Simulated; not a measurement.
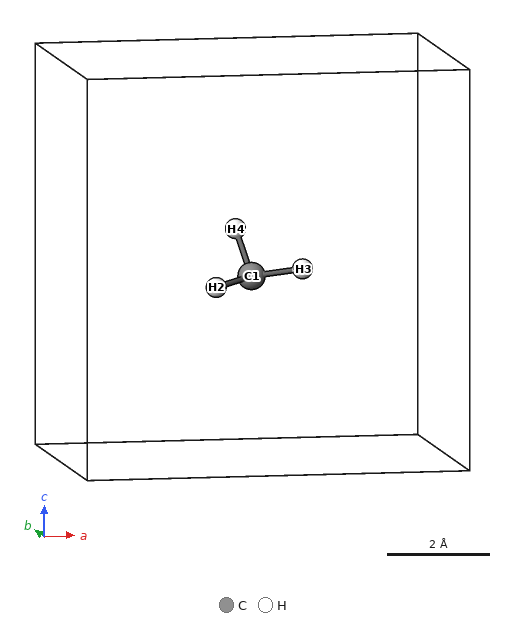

Figure 1. The structure as given in the input (ball-and-stick view of the cell of the calculation, with the vacuum cut short, seen slightly off an axis; atoms are numbered from 1 in the order of the input).

# Single-point calculation of CH3

CH3 (molecule in a box, 4 atoms in the cell), computed with DFT PBE+D3(BJ), scalar-relativistic, plane waves, PAW, spin-polarised.

The structure derives from an entry of the Crystallography Open Database. It belongs to a series of runs on one base structure; here: the molecular layer at its places in the relaxed adsorbed structure. Figures and captions count atoms from 1; the log counts them from 0 in places.

## Input
```yaml
crystal:
  lattice:
    - [7.6671877214, 0.0, 0.0]
    - [0.0, 5.4215204304, 0.0]
    - [0.0, 0.0, 25.449591443]
  atoms:
    - { symbol: C, position: [0.4716565054, 0.3099559215, 0.6547997579], spin: 1.0 }
    - { symbol: H, position: [0.3617384687, 0.1808716578, 0.6503862104] }
    - { symbol: H, position: [0.5903938973, 0.2021828653, 0.6625204006] }
    - { symbol: H, position: [0.4461075051, 0.430922965, 0.6885578781] }
basis:
  ecutwfc: 420
kpoints:
  mp_grid: { grid: [2, 3, 1] }
hamiltonian:
  xc: pbe
  dispersion: d3bj
scf:
  occupations: { method: gaussian, width: 0.05 }
output:
  forces: true
  eigenvalues: true
  populations: true
  write_density: true
  volumetric_format: npy
magnetization:
  spin_polarized: true
efield:
  axis: 3
  dipole_correction: true
  ramp_width: 0.04
```

Machine: 4 threads of Arm Neoverse V2, 24 GiB of memory available, shared host.

Launched with:
```bash
dft run input.yaml --threads 4 --pin off --max-ram 10240MiB --backend cpu --events-out ev --progress --plain --runs-dir out
```

## What the program printed
```
Engine: dft, aarch64-unknown-linux-gnu
Pseudopotentials: kind: paw
Pseudopotential: C, paw, valence charge 4, recommended cutoff 420 eV (normal), C.paw
Pseudopotential: H, paw, valence charge 1, recommended cutoff 420 eV (normal), H.paw
Functional definition: PBE
  parameter kappa = 0.804
  parameter beta = 0.06672455060314922
  exchange = pbe_x(kappa = kappa, mu = beta*pi^2/3)
  correlation = pbe_c(beta = beta)
Crystal: 4 atoms, lattice volume = 1057.884 Å³
Basis set: ecut = 420 eV, 20635 PW (Γ), exchange–correlation on 108×80×360 points (8 copies of the dense FFT grid, shifted against one another)
Bands: 8, of which v1, the nominal top of the filled ones, is band 4 counted from 1 (3 counted from 0)
Symmetry: 1 space group operations
k-points: 4 of 6 (time reversal used)
Non-local potential: C, projectors of the file, l = 0: 2, l = 1: 2, l = 2: 1
Non-local potential: H, projectors of the file, l = 0: 2, l = 1: 1
PAW form: soft (Blöchl's): semilocal exchange-correlation on the pseudo side does not see the compensation charge
PAW one-centre angular grid: C, 110 points (default); XC on 64 Gauss nodes
PAW one-centre angular grid: H, 110 points (default); XC on 64 Gauss nodes
Initial density: superposition of atomic densities (neutral atoms: chi_scale 0, normalization atom)
Starting moments: Σ|m| = 1 μB on 1 of 4 sites
Initial wavefunctions: pseudopotential atomic-orbital guess
Functional: x = pbe(κ = 0.804, μ = 0.2195149727645171), c = pbe(β = 0.06672455060314922)
SCF iter   1: F=—  HF=-298.725419 eV  |F-HF|=—  |Δ(HF+E_count)|=         —  Δρ=1.34e-2 (↑1.04e-2 ↓1.34e-2)  dr2=5.49e0  dr2_m=2.88e-1  M=1.000 μB ∫|m|=1.060 μB  β_m=1.00  ethr=3.10e-3  p=0.000 e·Å  D=1.02e-7 V/Å  ΔV_dip=-0.00 eV  dr2_dipole=1.68e-3  V_vac-E_F(+/−)=8.63/8.63 eV  ⟨swp⟩=9.6  Hψ=749  notcnv=0
efield: sawtooth ramp at fractional position 0.1495 (placed from the atoms, in the widest stretch of the axis that holds none; the zero of the levels goes with the place), width 0.0400; the density the first Hamiltonian is built on has a dipole p = 0.000 e·Å; the dipole correction subtracts the counter field D = 1.02e-7 V/Å, which shifts the + side's vacuum level by -0.00 eV against the − side's; the planar-averaged density in the ramp window peaks in size at 3.7e-7 e/Å³
preconditioner: auto → Resta (q_TF=auto, 1.182 Å⁻¹)  ε∞=1.0  [insulator: Δε(μ)=1.181 eV  Ē_g=11.841 eV  σ=0.050 eV  W_gap=1.00  n_scr=24 (ndim 8)  ℏωp=2.6 eV  f_vac=0.861  D(μ)=0.00/eV (n_scr^D=0)  ε∞_Penn≈1.0  vacuum switching on, ρ_ref=1.0e-2 e/Å³]
spin=Collinear: Resta preconditioning applied to the charge; magnetization (m = ρ↑ − ρ↓) channel mixes plain (no charge-response kernel on spin).
SCF iter   2: F=—  HF=-297.521075 eV  |F-HF|=—  |Δ(HF+E_count)|=    1.20e0  Δρ=6.11e-3 (↑5.80e-3 ↓6.11e-3)  dr2=1.31e0  dr2_m=2.98e-3  M=1.000 μB ∫|m|=1.062 μB  β_m=1.00  ethr=3.10e-3  p=0.042 e·Å  D=7.13e-3 V/Å  ΔV_dip=-0.18 eV  dr2_dipole=2.26e-4  V_vac-E_F(+/−)=6.29/6.47 eV  ⟨swp⟩=4.5  Hψ=244  notcnv=0  defer=4  κ⁻¹=1.0e0(r=1)
SCF iter   3: F=—  HF=-297.077976 eV  |F-HF|=—  |Δ(HF+E_count)|=   4.43e-1  Δρ=2.77e-3 (↑2.77e-3 ↓2.34e-3)  dr2=1.43e-1  dr2_m=2.24e-3  M=1.000 μB ∫|m|=1.061 μB  β_m=0.30  ethr=3.10e-3  p=0.068 e·Å  D=1.16e-2 V/Å  ΔV_dip=-0.30 eV  dr2_dipole=1.50e-5  V_vac-E_F(+/−)=4.89/5.18 eV  ⟨swp⟩=3.8  Hψ=175  notcnv=0  defer=4  κ⁻¹=2.3e-2(r=2)
SCF iter   4: F=—  HF=-297.028817 eV  |F-HF|=—  |Δ(HF+E_count)|=   4.92e-2  Δρ=5.52e-4 (↑5.40e-4 ↓5.52e-4)  dr2=1.06e-2  dr2_m=2.04e-4  M=1.000 μB ∫|m|=1.062 μB  β_m=1.00  ethr=2.05e-3  p=0.076 e·Å  D=1.31e-2 V/Å  ΔV_dip=-0.33 eV  dr2_dipole=7.33e-5  V_vac-E_F(+/−)=4.88/5.22 eV  ⟨swp⟩=2.5  Hψ=117  notcnv=0  defer=4  κ⁻¹=4.4e-4(r=3)
SCF iter   5: F=—  HF=-297.028332 eV  |F-HF|=—  |Δ(HF+E_count)|=   4.85e-4  Δρ=2.53e-4 (↑2.53e-4 ↓1.86e-4)  dr2=2.35e-3  dr2_m=4.15e-5  M=1.000 μB ∫|m|=1.063 μB  β_m=0.30  ethr=1.52e-4  p=0.091 e·Å  D=1.56e-2 V/Å  ΔV_dip=-0.40 eV  dr2_dipole=7.93e-6  V_vac-E_F(+/−)=4.67/5.07 eV  ⟨swp⟩=3.6  Hψ=175  notcnv=0  defer=4  κ⁻¹=2.2e-4(r=4)
SCF iter   6: F=—  HF=-297.027923 eV  |F-HF|=—  |Δ(HF+E_count)|=   4.09e-4  Δρ=5.85e-5 (↑5.85e-5 ↓4.97e-5)  dr2=6.93e-5  dr2_m=7.36e-6  M=1.000 μB ∫|m|=1.062 μB  β_m=1.00  ethr=3.36e-5  p=0.098 e·Å  D=1.68e-2 V/Å  ΔV_dip=-0.43 eV  dr2_dipole=7.92e-8  V_vac-E_F(+/−)=4.71/5.14 eV  ⟨swp⟩=2.1  Hψ=108  notcnv=0  defer=4  κ⁻¹=3.2e-6(r=5)
SCF iter   7: F=—  HF=-297.028184 eV  |F-HF|=—  |Δ(HF+E_count)|=   2.61e-4  Δρ=4.40e-5 (↑4.15e-5 ↓4.40e-5)  dr2=7.10e-5  dr2_m=1.54e-6  M=1.000 μB ∫|m|=1.062 μB  β_m=0.30  ethr=9.91e-7  p=0.097 e·Å  D=1.66e-2 V/Å  ΔV_dip=-0.42 eV  dr2_dipole=5.10e-7  V_vac-E_F(+/−)=4.70/5.12 eV  ⟨swp⟩=2.0  Hψ=90  notcnv=0  defer=4  κ⁻¹=9.8e-7(r=6)
SCF iter   8: F=—  HF=-297.028279 eV  |F-HF|=—  |Δ(HF+E_count)|=   9.47e-5  Δρ=1.13e-5 (↑8.03e-6 ↓1.13e-5)  dr2=4.34e-7  dr2_m=7.71e-7  M=1.000 μB ∫|m|=1.062 μB  β_m=1.20  ethr=9.91e-7  p=0.098 e·Å  D=1.68e-2 V/Å  ΔV_dip=-0.43 eV  dr2_dipole=2.37e-9  V_vac-E_F(+/−)=4.70/5.13 eV  ⟨swp⟩=2.0  Hψ=84  notcnv=0  defer=4
Mixer restart at iter 8: flushing history
spin-set hold released at iteration 8 (site moments contracting): the magnetisation degrees of freedom join the quasi-Newton model from the next iteration; the mixer history was flushed
SCF iter   9: F=—  HF=-297.028349 eV  |F-HF|=—  |Δ(HF+E_count)|=   7.04e-5  Δρ=5.48e-6 (↑2.35e-6 ↓5.48e-6)  dr2=4.30e-7  dr2_m=6.60e-8  M=1.000 μB ∫|m|=1.062 μB  β_m=0.62  ethr=1.43e-9  p=0.098 e·Å  D=1.68e-2 V/Å  ΔV_dip=-0.43 eV  dr2_dipole=4.90e-9  V_vac-E_F(+/−)=4.71/5.13 eV  ⟨swp⟩=14.1  Hψ=750  notcnv=0
density mixer auto → msr1: gapped (density of states about μ 0.03 of a free-electron gas's, 24 screened modes)
SCF iter  10: F=—  HF=-297.028417 eV  |F-HF|=—  |Δ(HF+E_count)|=   6.79e-5  Δρ=7.89e-6 (↑7.89e-6 ↓6.47e-6)  dr2=1.10e-7  dr2_m=4.81e-7  M=1.000 μB ∫|m|=1.061 μB  β_m=0.73  ethr=6.15e-9  p=0.099 e·Å  D=1.69e-2 V/Å  ΔV_dip=-0.43 eV  dr2_dipole=5.50e-10  V_vac-E_F(+/−)=4.71/5.14 eV  ⟨swp⟩=3.5  Hψ=112  notcnv=0
iter 11 did not close the SCF: its close was put off for a magnetic moment that had not settled (scf_convergence_deferred on its scf_iter line)
SCF iter  11: F=-297.028420 eV  HF=-297.028420 eV  |F-HF|=1.09e-7  |Δ(HF+E_count)|=   2.39e-6  Δρ=2.85e-6 (↑2.13e-6 ↓2.85e-6)  dr2=6.02e-8  dr2_m=4.84e-8  M=1.000 μB ∫|m|=1.061 μB  β_m=0.77  ethr=1.43e-9  p=0.099 e·Å  D=1.69e-2 V/Å  ΔV_dip=-0.43 eV  dr2_dipole=3.91e-11  V_vac-E_F(+/−)=4.71/5.14 eV  ⟨swp⟩=8.4  Hψ=386  notcnv=0
iter 12 did not close the SCF: its close was put off for a magnetic moment that had not settled (scf_convergence_deferred on its scf_iter line)
SCF iter  12: F=-297.028420 eV  HF=-297.028420 eV  |F-HF|=1.77e-8  |Δ(HF+E_count)|=   1.60e-7  Δρ=1.43e-6 (↑1.43e-6 ↓1.58e-7)  dr2=2.77e-8  dr2_m=4.60e-9  M=1.000 μB ∫|m|=1.061 μB  β_m=0.68  ethr=8.59e-10  p=0.099 e·Å  D=1.69e-2 V/Å  ΔV_dip=-0.43 eV  dr2_dipole=6.07e-11  V_vac-E_F(+/−)=4.71/5.14 eV  ⟨swp⟩=4.5  Hψ=343  notcnv=0
SCF iter  13: F=-297.028420 eV  HF=-297.028420 eV  |F-HF|=4.82e-9  |Δ(HF+E_count)|=   9.08e-9  Δρ=3.69e-7 (↑1.78e-7 ↓3.69e-7)  dr2=5.40e-10  dr2_m=6.69e-10  M=1.000 μB ∫|m|=1.061 μB  ethr=3.96e-10  p=0.099 e·Å  D=1.69e-2 V/Å  ΔV_dip=-0.43 eV  dr2_dipole=3.27e-12  V_vac-E_F(+/−)=4.71/5.14 eV  ⟨swp⟩=2.9  Hψ=254  notcnv=0
SCF 1 converged in 13 iterations: F = -297.028420 eV  dr2 = 5.40e-10
  greatest PAW one-centre occupation: 0.695 electrons in one spin orbital (limit 2), on the C atom at site 0 (counted from 0), in its partial waves of l = 0
```

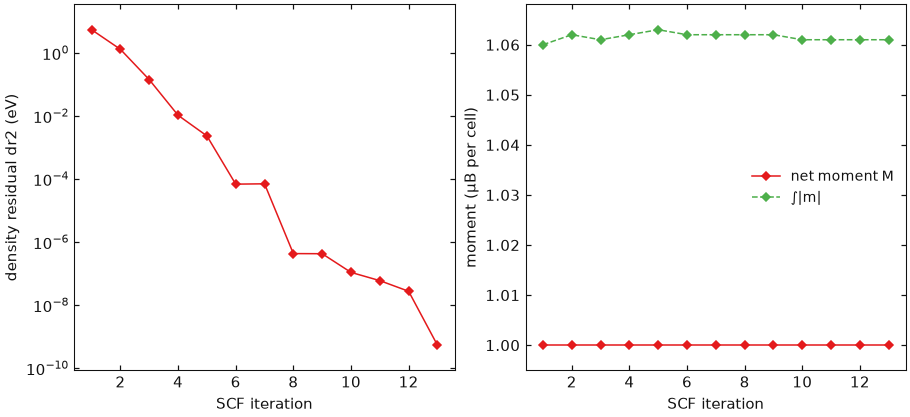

Figure 2. Convergence of the self-consistent field: density residual dr2 and magnetic moment against the SCF iteration. The residual falls almost steadily, with no more than small rises. The net moment stays at 1.0 μB per cell.

```
SCF converged after 13 iterations
Magnetization: 1.0000 μB (4.0000 up, 3.0000 down)
Absolute magnetization: 1.0616 μB (∫|ρ↑−ρ↓|, with the PAW one-centre terms)
Spin contamination: 0.0030 ħ² per cell (⟨S²⟩ above its minimum at these occupations)
Per-site moments (μB) at R_I (Å): [(0.18255372723909438, 0.4531091039436805), (0.00023396212618314013, 0.4542430078565978), (0.0003049167956332797, 0.4535252538999781), (0.000556483254760457, 0.4531091039436805)]
Free energy (F): -297.028420 eV
Harris-Foulkes:  -297.028420 eV  (|F-HF|=4.82e-9)
Internal energy: -297.028420 eV  (E = F + TS)
E sigma→0 (E₀):  -297.028420 eV
Fermi energy:    -4.769001 eV
Dipole field:    D = 0.016851 V/Å  (p = 0.098515 e·Å, saw-weighted, corrected)
Work function:   Φ+ = 4.7074 eV   Φ− = 5.1362 eV
Levels:          The Fermi level and band energies are counted from a zero that moves with the ramp; work functions are not
--- Per-component energies (eV) ---
  E_band       = -77.187510
  E_kinetic    = 129.242650
  E_local      = -829.813938  (includes V_loc(G=0)·N_el)
  E_nonlocal   = 32.321236
  E_hartree    = 346.032849
  E_xc         = -73.692179
  E_vxc        = -92.313360  (∫ρ·V_xc dr)
  E_paw        = -100.849733  (= ΣΔE_a)
  E_vpaw       = -8.715833  (= ΣTr[D̂ρ^β])
  E_aug_tail   = -0.004091  (compensation charges beyond the density's cutoff)
  E_efield     = 0.000830  (sawtooth field / dipole correction)
  E_vefield    = 0.029810  (∫n·V_field dr)
  E_ewald      = 199.761127
  E_disp       = -0.027171  (pairwise vdW)
  E_smearing   = -0.000000  (= −TS)
  E_closure    = 0.000000  (closes the sum)
  Σ components = -297.028420   (vs F -297.028420, Δ=0.00e0)
--- Forces (eV/Å), atoms counted from 1 ---
  atom   1  C     -0.29116198    -1.32104229     1.85009828
  atom   2  H     -0.02159946     0.37828369    -0.69801677
  atom   3  H      0.25502028     0.36890246    -0.64248193
  atom   4  H      0.05774426     0.57386348    -0.50961122
  max |Σ_I F_I| component: 1.16e-5 eV/Å
--- Band table (eV; the first three rows and the last of 8) ---
  k-point 0 ↑: bands = ["-16.8778", "-9.6881", "-9.6526", "-6.1189", "-0.9663", "-0.0012", "0.2040", "0.7375"]
  k-point 1 ↑: bands = ["-16.8730", "-9.7164", "-9.6498", "-6.1391", "-0.3463", "0.5417", "0.7485", "1.2493"]
  k-point 2 ↑: bands = ["-16.8777", "-9.6883", "-9.6541", "-6.1184", "-0.4997", "-0.0056", "0.5647", "0.6797"]
  k-point 3 ↓: bands = ["-16.0753", "-9.4102", "-9.3450", "-3.4157", "0.4245", "0.5791", "1.2612", "1.2857"]
--- Löwdin populations: 4 sites ---
  site symbol       q [e]    m [muB]
     0      C      4.4770     1.0588
     1      H      0.7911    -0.0195
     2      H      0.7914    -0.0195
     3      H      0.7943    -0.0193
  spilling = 0.020885 (of n_electrons = 7.000000)
```

## File populations.tsv
```
# site	symbol	l	j	q_up	q_dn
# orbitals = lowdin
# n_electrons = 7.000000
# spilling = 0.020885
0	C	0_2S	-	0.642537	0.528203
0	C	1_2P	-	2.125387	1.180918
1	H	0_1S	-	0.385784	0.405316
2	H	0_1S	-	0.385960	0.405423
3	H	0_1S	-	0.387508	0.406769
```

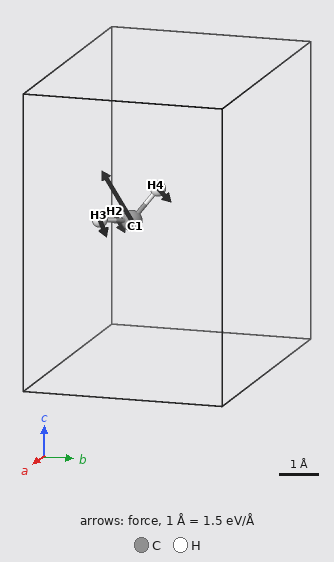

Figure 3. Forces on the atoms as black arrows (ball-and-stick view of the cell of the calculation, with the vacuum cut short, seen slightly off an axis; atoms are numbered from 1 in the order of the input). The largest act on C1 (2.29 eV/Å); H2 (0.79 eV/Å); H3 (0.78 eV/Å); H4 (0.77 eV/Å). The geometry is not a stationary point of this energy.

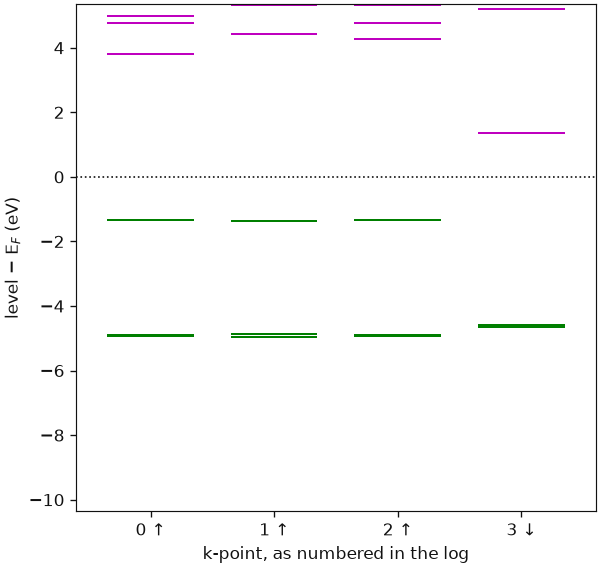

Figure 4. Kohn–Sham levels near the Fermi level (dotted) at the few k-points that the log prints; levels within 0.02 eV of each other stand side by side. Among these points the highest filled and lowest empty levels are 2.70 eV apart, which is the gap on the mesh.

## Summary

- outcome: converged
- electrons treated: 7
- free energy: −297.0284 eV
- Fermi energy: −4.769 eV
- gap on the k-point mesh: 2.70 eV
- net moment of the cell: 1.00 μB
- integrated absolute moment: 1.06 μB
- largest force (length of the vector): 2.292 eV/Å
- wall time: 6 s (CPU time 22 s)
- peak memory: 1 GiB
